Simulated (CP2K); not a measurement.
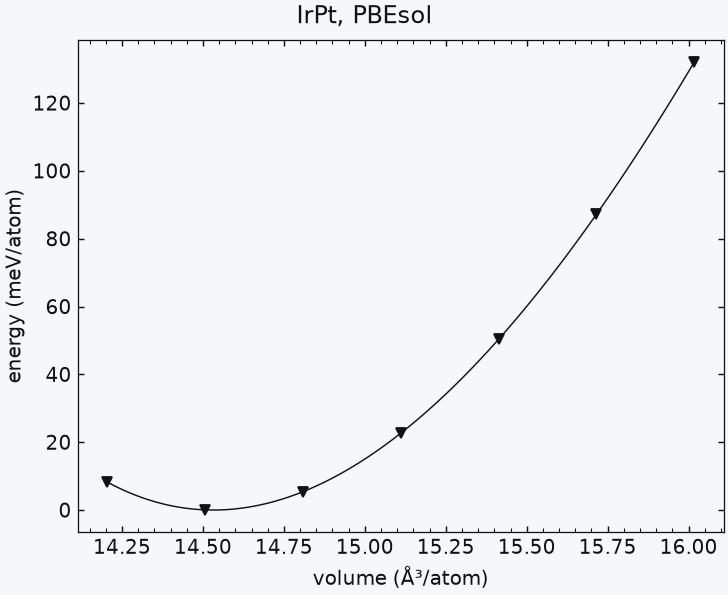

The figure shows the energy against volume for IrPt, space group R-3m (No. 166).

Structure:
```
Pt Ir
1.0
     4.77833    0.00000    0.00000
     3.96681    2.66399    0.00000
     3.96681    1.20839    2.37416
Pt Ir
1 1
Direct
  0.50000 0.50000 0.50000
  0.00000 0.00000 0.00000
```

Calculation (CP2K 2026.2): DFT in Gaussian orbitals with a plane-wave density, no spin polarisation; energies at scaled volumes of the given cell, shape and fractions fixed, counted from the fit's minimum, third-order Birch-Murnaghan fit. Level: PBEsol.

- k mesh: 11×11×11
- occupations: Fermi–Dirac
- smearing width: 0.05 eV
- potentials: GTH PBE with UZH TZVP basis
- density cutoff: 6123 eV
- program settings: ngrids 5, basis sets Pt TZVP-MOLOPT-PBE-GTH-q18, basis sets Ir TZVP-MOLOPT-PBE-GTH-q17, cutoff ry 450 Ry, rel cutoff ry 60 Ry

From this curve and the settings, what does the calculation give for the pressure at the same points?

The pressure falls from 8.26 GPa at volume 14.20 Å³/atom to −25.73 GPa at 16.02 Å³/atom, and changes sign near 14.53 Å³/atom.

```csv
volume (Å³/atom),pressure (GPa)
14.20,8.26
14.51,0.61
14.81,-6.12
15.11,-12.03
15.41,-17.22
15.72,-21.76
16.02,-25.73
```

Limits of the calculation: spin-orbit coupling left out, heavy elements; shape and atomic fractions are frozen while scaling, which makes layered, chain and framework solids too stiff.

The PBEsol equation of state behind this (2 atoms in its input) took 29 min of wall time on one thread of Intel Xeon 6975P-C (Granite Rapids). The host was shared with other jobs, which can slow a run.
